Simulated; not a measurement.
# SiC: a line through an energy map

How does the energy of SiC (P6_3mc, No. 186; 8 atoms in the cell) vary with amplitude of mode 5 (257 cm⁻¹), at amplitude of mode 4 (257 cm⁻¹) = −0.114 Å?

Program: an electronic-structure code. Level of theory: DFT PBE, scalar-relativistic, plane waves, PAW. These are calculated values, not measurements.

5 further runs of the same task are left out: 1 that didn't finish, 4 set aside as unsound or not needed.

## (1) The system as given

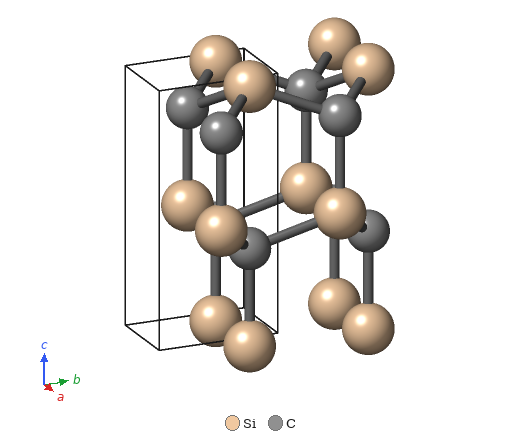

Start, viewed slightly off an axis; silicon light orange, carbon grey. 2×2×1 cells are drawn.

Structure file:

```cif
data_structure
_symmetry_space_group_name_H-M 'P 1'
_symmetry_Int_Tables_number 1
_cell_length_a 3.0920
_cell_length_b 3.0920
_cell_length_c 5.0739
_cell_angle_alpha 90.000
_cell_angle_beta 90.000
_cell_angle_gamma 120.000
_cell_volume 42.01
loop_
_atom_site_label
_atom_site_type_symbol
_atom_site_fract_x
_atom_site_fract_y
_atom_site_fract_z
_atom_site_occupancy
Si1 Si 0.33333 0.66667 0.00456 1
Si2 Si 0.66667 0.33333 0.50456 1
C1 C 0.33333 0.66667 0.38044 1
C2 C 0.66667 0.33333 0.88044 1
```

This cell was relaxed beforehand with the same method: volume 10.50 Å³/atom, gap on the mesh 2.31 eV.

## (2) Plan of the line

The energy is mapped over two normal modes frozen in (zone-centre modes of the cell shown, which folds in the wave vector (0, 1/2, 0) of the primitive cell).

- amplitude of mode 4 (257 cm⁻¹), largest displacement: 7 values from −0.114 to 0.114 Å
- amplitude of mode 5 (257 cm⁻¹), largest displacement: 7 values from −0.114 to 0.114 Å

Nothing else is relaxed (the cell and all other modes fixed). Energies count from the relaxed high-symmetry cell. Points are written as (first, second).

The modes come from a phonon run on the reference cell, made beforehand.

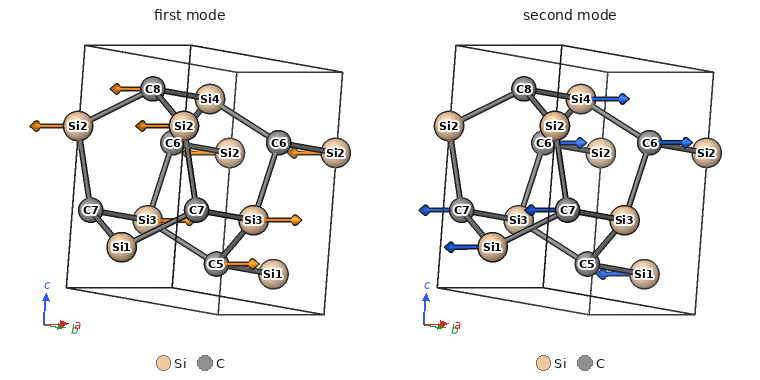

The reference structure; its two panels give the patterns of the first and the second mode as arrows.

Displacement patterns for an amplitude of 1 (Å):

| atom | x1 | y1 | z1 | x2 | y2 | z2 |
| --- | --- | --- | --- | --- | --- | --- |
| Si1 | -0.096 | 0.000 | 0.000 | 1.000 | 0.000 | 0.000 |
| Si2 | 1.000 | 0.000 | 0.000 | 0.092 | 0.000 | 0.000 |
| Si3 | -1.000 | 0.000 | 0.000 | -0.092 | 0.000 | 0.000 |
| Si4 | 0.096 | 0.000 | 0.000 | -1.000 | 0.000 | 0.000 |
| C5 | -0.905 | 0.000 | 0.000 | -0.090 | 0.000 | 0.000 |
| C6 | 0.080 | 0.000 | 0.000 | -0.906 | 0.000 | 0.000 |
| C7 | -0.080 | 0.000 | 0.000 | 0.906 | 0.000 | 0.000 |
| C8 | 0.905 | 0.000 | 0.000 | 0.090 | 0.000 | 0.000 |

## (3) Grid point (−0.114 Å, −0.114 Å)

File input.yaml:

```yaml
crystal:
  lattice:
    - [-3.0920366051, 0.0, 0.0]
    - [0.0, 0.0, -5.073898483]
    - [0.0, -5.3555644989, 0.0]
  atoms:
    - { symbol: Si, position: [0.5333364561, 0.9954360994, 0.1666666667] }
    - { symbol: Si, position: [0.0402539947, 0.9954360994, 0.6666666667] }
    - { symbol: Si, position: [-0.0402539947, 0.4954360994, 0.3333333333] }
    - { symbol: Si, position: [0.4666635439, 0.4954360994, 0.8333333333] }
    - { symbol: C, position: [0.4633192389, 0.6195639006, 0.1666666667] }
    - { symbol: C, position: [-0.0304662054, 0.6195639006, 0.6666666667] }
    - { symbol: C, position: [0.0304662054, 0.1195639006, 0.3333333333] }
    - { symbol: C, position: [0.5366807611, 0.1195639006, 0.8333333333] }
basis:
  ecutwfc: 520.0
kpoints:
  mp_grid: { grid: [10, 6, 6] }
hamiltonian:
  xc: pbe
  pseudopotentials: { kind: paw, paw: { folder: soft_1 } }
scf:
  occupations: { method: gaussian, width: 0.05 }
output:
  forces: true
  stress: true
  eigenvalues: true
```

Launch:

```
$ dft run input.yaml --threads 2 --pin off --max-ram 4096MiB --backend cpu --events-out ev --progress --plain --runs-dir out
```

The log of the run, shortened:

```text
Warning: RAYON_NUM_THREADS=2 ignored (pool sized by the plan → 2); use --threads N
[...]
Pseudopotentials: kind: paw
Pseudopotential: Si, paw, valence charge 4, recommended cutoff 420 eV (normal), <dir>
Pseudopotential: C, paw, valence charge 4, recommended cutoff 420 eV (normal), <dir>
Functional definition: PBE
[...]
Crystal: 8 atoms, lattice volume = 84.022 Å³
Basis set: ecut = 520 eV, 2239 PW (Γ), exchange–correlation on 48×80×80 points (8 copies of the dense FFT grid, shifted against one another)
Bands: 24, of which v1, the nominal top of the filled ones, is band 16 counted from 1 (15 counted from 0)
Symmetry: 2 space group operations
Space group: P21 (ITA 4), of the structure as read, at distance tolerance 4.4e-5 Å
k-points: 128 of 360 (time reversal used)
[...]
SCF iter   1: F=—  HF=-3554.191371 eV  |F-HF|=—  |Δ(HF+E_count)|=         —  Δρ=1.35e-1  dr2=1.89e1  ethr=3.10e-3  ⟨swp⟩=6.4  Hψ=17519  notcnv=0  defer=3
[...]
SCF iter   8: F=-3548.395075 eV  HF=-3548.395075 eV  |F-HF|=6.21e-8  |Δ(HF+E_count)|=   4.25e-7  Δρ=8.95e-6  dr2=8.48e-8  ethr=3.13e-10  ⟨swp⟩=12.1  Hψ=19096  notcnv=0
[...]
SCF converged after 8 iterations
Free energy (F): -3548.395075 eV
[...]
E sigma→0 (E₀):  -3548.395075 eV
Fermi energy:    10.665365 eV
[...]
--- Forces (eV/Å), atoms counted from 1 ---
  atom   1  Si     0.69328638     0.04100829     0.05794973
  atom   2  Si     0.84076832     0.04518982     0.05589495
  atom   3  Si    -0.84076832    -0.04518982     0.05589495
  atom   4  Si    -0.69328638    -0.04100829     0.05794973
  atom   5  C     -0.33920237     0.01334161    -0.05755402
  atom   6  C     -0.28370410     0.00817665    -0.05625235
  atom   7  C      0.28370410    -0.00817665    -0.05625235
  atom   8  C      0.33920237    -0.01334161    -0.05755402
[...]
--- Stress (GPa, compression-positive) ---
       -1.123866      -0.858699       0.000000
       -0.858691       0.228307      -0.000000
        0.000000      -0.000000      -0.274115
  P = ⅓ Tr σ = -0.3899 GPa (-3.899 kbar)
--- Band table (eV; the first three rows and the last of 128) ---
  k-point 0: bands = ["-6.0055", "-2.7343", "-2.5002", "-1.2654", "0.8534", "1.7103", "3.1683", "4.0778", "6.1576", "6.3080", "8.1290", "8.1537", "8.1651", "9.1910", "9.4183", "9.6161", "12.3143", "13.6480", "14.1334", "15.3313", "15.6633", "15.9693", "16.3407"]
[...]
```

It took 32 s on 2 threads of Arm Neoverse N1, shared host; peak memory 0.52 GiB.

Energy on the map's scale: 241 meV.

## (4) The run at (−0.114 Å, −0.076 Å)

File input.yaml:

```yaml
crystal:
  lattice:
    - [-3.0920366051, 0.0, 0.0]
    - [0.0, 0.0, -5.073898483]
    - [0.0, -5.3555644989, 0.0]
  atoms:
    - { symbol: Si, position: [0.5210468215, 0.9954360994, 0.1666666667] }
    - { symbol: Si, position: [0.0391256311, 0.9954360994, 0.6666666667] }
    - { symbol: Si, position: [-0.0391256311, 0.4954360994, 0.3333333333] }
    - { symbol: Si, position: [0.4789531785, 0.4954360994, 0.8333333333] }
    - { symbol: C, position: [0.4644272937, 0.6195639006, 0.1666666667] }
    - { symbol: C, position: [-0.0193311245, 0.6195639006, 0.6666666667] }
    - { symbol: C, position: [0.0193311245, 0.1195639006, 0.3333333333] }
    - { symbol: C, position: [0.5355727063, 0.1195639006, 0.8333333333] }
basis:
  ecutwfc: 520.0
kpoints:
  mp_grid: { grid: [10, 6, 6] }
hamiltonian:
  xc: pbe
  pseudopotentials: { kind: paw, paw: { folder: soft_1 } }
scf:
  occupations: { method: gaussian, width: 0.05 }
output:
  forces: true
  stress: true
  eigenvalues: true
```

Launch:

```
$ dft run input.yaml --threads 2 --pin off --max-ram 4096MiB --backend cpu --events-out ev --progress --plain --runs-dir out
```

The log of the run, shortened:

```text
Warning: RAYON_NUM_THREADS=2 ignored (pool sized by the plan → 2); use --threads N
[...]
[... 4 set-up lines as earlier in the session ...]
[...]
Crystal: 8 atoms, lattice volume = 84.022 Å³
Basis set: ecut = 520 eV, 2239 PW (Γ), exchange–correlation on 48×80×80 points (8 copies of the dense FFT grid, shifted against one another)
Bands: 24, of which v1, the nominal top of the filled ones, is band 16 counted from 1 (15 counted from 0)
[... 2 set-up lines as earlier in the session ...]
k-points: 128 of 360 (time reversal used)
[...]
SCF iter   1: F=—  HF=-3554.276261 eV  |F-HF|=—  |Δ(HF+E_count)|=         —  Δρ=1.35e-1  dr2=1.90e1  ethr=3.10e-3  ⟨swp⟩=6.4  Hψ=17638  notcnv=0  defer=3
[...]
SCF converged after 9 iterations
Free energy (F): -3548.462055 eV
[...]
E sigma→0 (E₀):  -3548.462055 eV
Fermi energy:    10.664519 eV
[...]
--- Forces (eV/Å), atoms counted from 1 ---
  atom   1  Si     0.43728124     0.02913468     0.04128959
  atom   2  Si     0.82153321     0.03812004     0.03651206
  atom   3  Si    -0.82153321    -0.03812004     0.03651206
  atom   4  Si    -0.43728124    -0.02913468     0.04128959
  atom   5  C     -0.32532491     0.01754714    -0.04020916
  atom   6  C     -0.17934429     0.00725846    -0.03755148
  atom   7  C      0.17934429    -0.00725846    -0.03755148
  atom   8  C      0.32532491    -0.01754714    -0.04020916
[...]
--- Stress (GPa, compression-positive) ---
       -0.810668      -0.681921       0.000000
       -0.681914       0.144152      -0.000000
        0.000000      -0.000000      -0.203082
  P = ⅓ Tr σ = -0.2899 GPa (-2.899 kbar)
--- Band table (eV; the first three rows and the last of 128) ---
[... band rows left out ...]
[...]
```

Wall time 33 s (2 threads of Arm Neoverse N1, shared host); peak memory 0.52 GiB.

Energy on the map's scale: 174 meV.

## (5) Grid point (−0.114 Å, −0.038 Å)

File input.yaml:

```yaml
crystal:
  lattice:
    - [-3.0920366051, 0.0, 0.0]
    - [0.0, 0.0, -5.073898483]
    - [0.0, -5.3555644989, 0.0]
  atoms:
    - { symbol: Si, position: [0.5087571869, 0.9954360994, 0.1666666667] }
    - { symbol: Si, position: [0.0379972674, 0.9954360994, 0.6666666667] }
    - { symbol: Si, position: [-0.0379972674, 0.4954360994, 0.3333333333] }
    - { symbol: Si, position: [0.4912428131, 0.4954360994, 0.8333333333] }
    - { symbol: C, position: [0.4655353485, 0.6195639006, 0.1666666667] }
    - { symbol: C, position: [-0.0081960436, 0.6195639006, 0.6666666667] }
    - { symbol: C, position: [0.0081960436, 0.1195639006, 0.3333333333] }
    - { symbol: C, position: [0.5344646515, 0.1195639006, 0.8333333333] }
basis:
  ecutwfc: 520.0
kpoints:
  mp_grid: { grid: [10, 6, 6] }
hamiltonian:
  xc: pbe
  pseudopotentials: { kind: paw, paw: { folder: soft_1 } }
scf:
  occupations: { method: gaussian, width: 0.05 }
output:
  forces: true
  stress: true
  eigenvalues: true
```

Launch:

```
$ dft run input.yaml --threads 2 --pin off --max-ram 4096MiB --backend cpu --events-out ev --progress --plain --runs-dir out
```

The log of the run, shortened:

```text
[...]
SCF converged after 9 iterations
Free energy (F): -3548.502166 eV
[...]
E sigma→0 (E₀):  -3548.502166 eV
Fermi energy:    10.660366 eV
[...]
--- Forces (eV/Å), atoms counted from 1 ---
  atom   1  Si     0.18080808     0.02467781     0.02613904
  atom   2  Si     0.80033050     0.03629707     0.02016024
  atom   3  Si    -0.80033050    -0.03629707     0.02016024
  atom   4  Si    -0.18080808    -0.02467781     0.02613904
  atom   5  C     -0.31334608     0.02586599    -0.02475576
  atom   6  C     -0.07560461     0.01296124    -0.02151207
  atom   7  C      0.07560461    -0.01296124    -0.02151207
  atom   8  C      0.31334608    -0.02586599    -0.02475576
[...]
--- Stress (GPa, compression-positive) ---
       -0.615580      -0.514007       0.000000
       -0.514002       0.074510      -0.000000
        0.000000      -0.000000      -0.149454
  P = ⅓ Tr σ = -0.2302 GPa (-2.302 kbar)
--- Band table (eV; the first three rows and the last of 128) ---
  k-point 0: bands = ["-6.0085", "-2.7383", "-2.4997", "-1.2728", "0.8357", "1.7097", "3.1817", "4.0667", "6.1494", "6.2515", "8.1060", "8.1350", "8.2355", "9.2888", "9.3650", "9.5645", "12.2591", "13.6380", "14.0964", "15.3783", "15.7606", "16.1004", "16.3165"]
[...]
```

It took 32 s on 2 threads of Arm Neoverse N1, shared host; peak memory 0.52 GiB.

Energy on the map's scale: 134 meV.

## (6) Point (−0.114 Å, 0.000 Å)

File input.yaml:

```yaml
crystal:
  lattice:
    - [-3.0920366051, 0.0, 0.0]
    - [0.0, 0.0, -5.073898483]
    - [0.0, -5.3555644989, 0.0]
  atoms:
    - { symbol: Si, position: [0.4964675524, 0.9954360994, 0.1666666667] }
    - { symbol: Si, position: [0.0368689038, 0.9954360994, 0.6666666667] }
    - { symbol: Si, position: [-0.0368689038, 0.4954360994, 0.3333333333] }
    - { symbol: Si, position: [0.5035324476, 0.4954360994, 0.8333333333] }
    - { symbol: C, position: [0.4666434033, 0.6195639006, 0.1666666667] }
    - { symbol: C, position: [0.0029390374, 0.6195639006, 0.6666666667] }
    - { symbol: C, position: [-0.0029390374, 0.1195639006, 0.3333333333] }
    - { symbol: C, position: [0.5333565967, 0.1195639006, 0.8333333333] }
basis:
  ecutwfc: 520.0
kpoints:
  mp_grid: { grid: [10, 6, 6] }
hamiltonian:
  xc: pbe
  pseudopotentials: { kind: paw, paw: { folder: soft_1 } }
scf:
  occupations: { method: gaussian, width: 0.05 }
output:
  forces: true
  stress: true
  eigenvalues: true
```

Launch:

```
$ dft run input.yaml --threads 2 --pin off --max-ram 4096MiB --backend cpu --events-out ev --progress --plain --runs-dir out
```

The log of the run, shortened:

```text
Warning: RAYON_NUM_THREADS=2 ignored (pool sized by the plan → 2); use --threads N
[...]
[... 4 set-up lines as earlier in the session ...]
[...]
Crystal: 8 atoms, lattice volume = 84.022 Å³
Basis set: ecut = 520 eV, 2239 PW (Γ), exchange–correlation on 48×80×80 points (8 copies of the dense FFT grid, shifted against one another)
Bands: 24, of which v1, the nominal top of the filled ones, is band 16 counted from 1 (15 counted from 0)
[... 2 set-up lines as earlier in the session ...]
k-points: 128 of 360 (time reversal used)
[...]
SCF iter   1: F=—  HF=-3554.343361 eV  |F-HF|=—  |Δ(HF+E_count)|=         —  Δρ=1.35e-1  dr2=1.90e1  ethr=3.10e-3  ⟨swp⟩=6.5  Hψ=17657  notcnv=0  defer=1
[...]
SCF converged after 9 iterations
Free energy (F): -3548.515416 eV
[...]
E sigma→0 (E₀):  -3548.515416 eV
Fermi energy:    10.653319 eV
[...]
--- Forces (eV/Å), atoms counted from 1 ---
  atom   1  Si    -0.07588679     0.02789361     0.01303633
  atom   2  Si     0.77732138     0.03955591     0.00716762
  atom   3  Si    -0.77732138    -0.03955591     0.00716762
  atom   4  Si     0.07588679    -0.02789361     0.01303633
  atom   5  C     -0.30324316     0.03792500    -0.01164058
  atom   6  C      0.02778744     0.02519338    -0.00853564
  atom   7  C     -0.02778744    -0.02519338    -0.00853564
  atom   8  C      0.30324316    -0.03792500    -0.01164058
[...]
--- Stress (GPa, compression-positive) ---
       -0.538420      -0.355206       0.000000
       -0.355202       0.021936      -0.000000
        0.000000      -0.000000      -0.119478
  P = ⅓ Tr σ = -0.2120 GPa (-2.120 kbar)
--- Band table (eV; the first three rows and the last of 128) ---
[... band rows left out ...]
[...]
```

Run time: 33 s. Hardware: 2 threads of Arm Neoverse N1, shared host; peak memory 0.52 GiB.

Energy on the map's scale: 121 meV.

## (7) Point (−0.114 Å, 0.038 Å)

File input.yaml:

```yaml
crystal:
  lattice:
    - [-3.0920366051, 0.0, 0.0]
    - [0.0, 0.0, -5.073898483]
    - [0.0, -5.3555644989, 0.0]
  atoms:
    - { symbol: Si, position: [0.4841779178, 0.9954360994, 0.1666666667] }
    - { symbol: Si, position: [0.0357405401, 0.9954360994, 0.6666666667] }
    - { symbol: Si, position: [-0.0357405401, 0.4954360994, 0.3333333333] }
    - { symbol: Si, position: [0.5158220822, 0.4954360994, 0.8333333333] }
    - { symbol: C, position: [0.4677514581, 0.6195639006, 0.1666666667] }
    - { symbol: C, position: [0.0140741183, 0.6195639006, 0.6666666667] }
    - { symbol: C, position: [-0.0140741183, 0.1195639006, 0.3333333333] }
    - { symbol: C, position: [0.5322485419, 0.1195639006, 0.8333333333] }
basis:
  ecutwfc: 520.0
kpoints:
  mp_grid: { grid: [10, 6, 6] }
hamiltonian:
  xc: pbe
  pseudopotentials: { kind: paw, paw: { folder: soft_1 } }
scf:
  occupations: { method: gaussian, width: 0.05 }
output:
  forces: true
  stress: true
  eigenvalues: true
```

Launch:

```
$ dft run input.yaml --threads 2 --pin off --max-ram 4096MiB --backend cpu --events-out ev --progress --plain --runs-dir out
```

The log of the run, shortened:

```text
[...]
SCF converged after 9 iterations
Free energy (F): -3548.501809 eV
[...]
E sigma→0 (E₀):  -3548.501809 eV
Fermi energy:    10.644728 eV
[...]
--- Forces (eV/Å), atoms counted from 1 ---
  atom   1  Si    -0.33262004     0.03879516     0.00236387
  atom   2  Si     0.75267179     0.04775080    -0.00210950
  atom   3  Si    -0.75267179    -0.04775080    -0.00210950
  atom   4  Si     0.33262004    -0.03879516     0.00236387
  atom   5  C     -0.29487650     0.05344985    -0.00126310
  atom   6  C      0.13112983     0.04367802     0.00104423
  atom   7  C     -0.13112983    -0.04367802     0.00104423
  atom   8  C      0.29487650    -0.05344985    -0.00126310
[...]
--- Stress (GPa, compression-positive) ---
       -0.579044      -0.205535       0.000000
       -0.205533      -0.010800       0.000000
        0.000000       0.000000      -0.117687
  P = ⅓ Tr σ = -0.2358 GPa (-2.358 kbar)
--- Band table (eV; the first three rows and the last of 128) ---
  k-point 0: bands = ["-6.0090", "-2.7405", "-2.4976", "-1.2704", "0.8249", "1.7096", "3.1997", "4.0606", "6.1657", "6.2164", "8.0711", "8.1172", "8.3062", "9.3349", "9.3802", "9.5109", "12.2562", "13.6147", "14.0468", "15.3562", "15.8494", "16.0595", "16.3164"]
[...]
```

It took 33 s on 2 threads of Arm Neoverse N1, shared host; peak memory 0.51 GiB.

That is 135 meV from the zero.

## (8) Changing settings: xc lda, lower_state_search standard

input.yaml: that of step 7 with these lines changed.

```diff
@@ -19,3 +19,3 @@
 hamiltonian:
-  xc: pbe
+  xc: lda
   pseudopotentials: { kind: paw, paw: { folder: soft_1 } }
@@ -23,5 +23,6 @@
   occupations: { method: gaussian, width: 0.05 }
+  lower_state_search: standard
 output:
   forces: true
+  eigenvalues: true
   stress: true
-  eigenvalues: true
```

Launch:

```
$ dft run input.yaml --threads 2 --pin off --max-ram 4096MiB --backend cpu --events-out ev --progress --plain --runs-dir out
```

The log of the run, shortened:

```text
Warning: <dir> the record states the generating functional pbe (its physics header spells it `PBE`), which answers neither for hamiltonian.xc's functional nor for the lda family's — results may be inconsistent (PPs are generated against a specific XC)
[...]
Warning: RAYON_NUM_THREADS=2 ignored (pool sized by the plan → 2); use --threads N
[...]
[... 3 set-up lines as earlier in the session ...]
Functional definition: SPW92
[...]
Crystal: 8 atoms, lattice volume = 84.022 Å³
Basis set: ecut = 520 eV, 2239 PW (Γ)
Bands: 24, of which v1, the nominal top of the filled ones, is band 16 counted from 1 (15 counted from 0)
[... 2 set-up lines as earlier in the session ...]
k-points: 128 of 360 (time reversal used)
[...]
SCF iter   1: F=—  HF=-3414.576348 eV  |F-HF|=—  |Δ(HF+E_count)|=         —  Δρ=1.34e-1  dr2=1.86e1  ethr=3.10e-3  ⟨swp⟩=6.4  Hψ=17606  notcnv=0  defer=1
[...]
SCF iter   9: F=-3408.607881 eV  HF=-3408.607881 eV  |F-HF|=1.81e-9  |Δ(HF+E_count)|=   4.32e-8  Δρ=2.74e-6  dr2=4.35e-9  ethr=3.13e-10  ⟨swp⟩=13.4  Hψ=17101  notcnv=0
[...]
SCF converged after 9 iterations
Free energy (F): -3408.607881 eV
[...]
E sigma→0 (E₀):  -3408.607881 eV
Fermi energy:    10.350781 eV
[...]
--- Forces (eV/Å), atoms counted from 1 ---
  atom   1  Si    -0.33316059     0.03616078    -0.00100564
  atom   2  Si     0.75498276     0.04495958    -0.00553945
  atom   3  Si    -0.75498276    -0.04495958    -0.00553945
  atom   4  Si     0.33316059    -0.03616078    -0.00100564
  atom   5  C     -0.31119333     0.05035427     0.00207622
  atom   6  C      0.13845837     0.04087251     0.00448543
  atom   7  C     -0.13845837    -0.04087251     0.00448543
  atom   8  C      0.31119333    -0.05035427     0.00207622
[...]
--- Stress (GPa, compression-positive) ---
       -8.118065      -0.199224      -0.000000
       -0.199224      -7.512699       0.000000
       -0.000000       0.000000      -7.473951
  P = ⅓ Tr σ = -7.7016 GPa (-77.016 kbar)
--- Band table (eV; the first three rows and the last of 128) ---
[... band rows left out ...]
[...]
```

Wall time 33 s (2 threads of Arm Neoverse N1, shared host); peak memory 0.51 GiB.

| run | ending | energy change | pressure (GPa) | gap (eV) | force (eV/Å) | cycles | time |
| --- | --- | --- | --- | --- | --- | --- | --- |
| step 7 | converged | - | -0.2 | 2.27 | 0.75 | 9 | 33 s |
| variant | converged | not comparable | -7.7 | 2.16 | 0.76 | 9 | 33 s |

After a change of functional the difference of the totals has no physical meaning; the pressure goes from -0.2 to -7.7 GPa and the gap on the mesh goes from 2.27 to 2.16 eV. The search for lower states changed too.

(Part 1 of 2 ends here.)
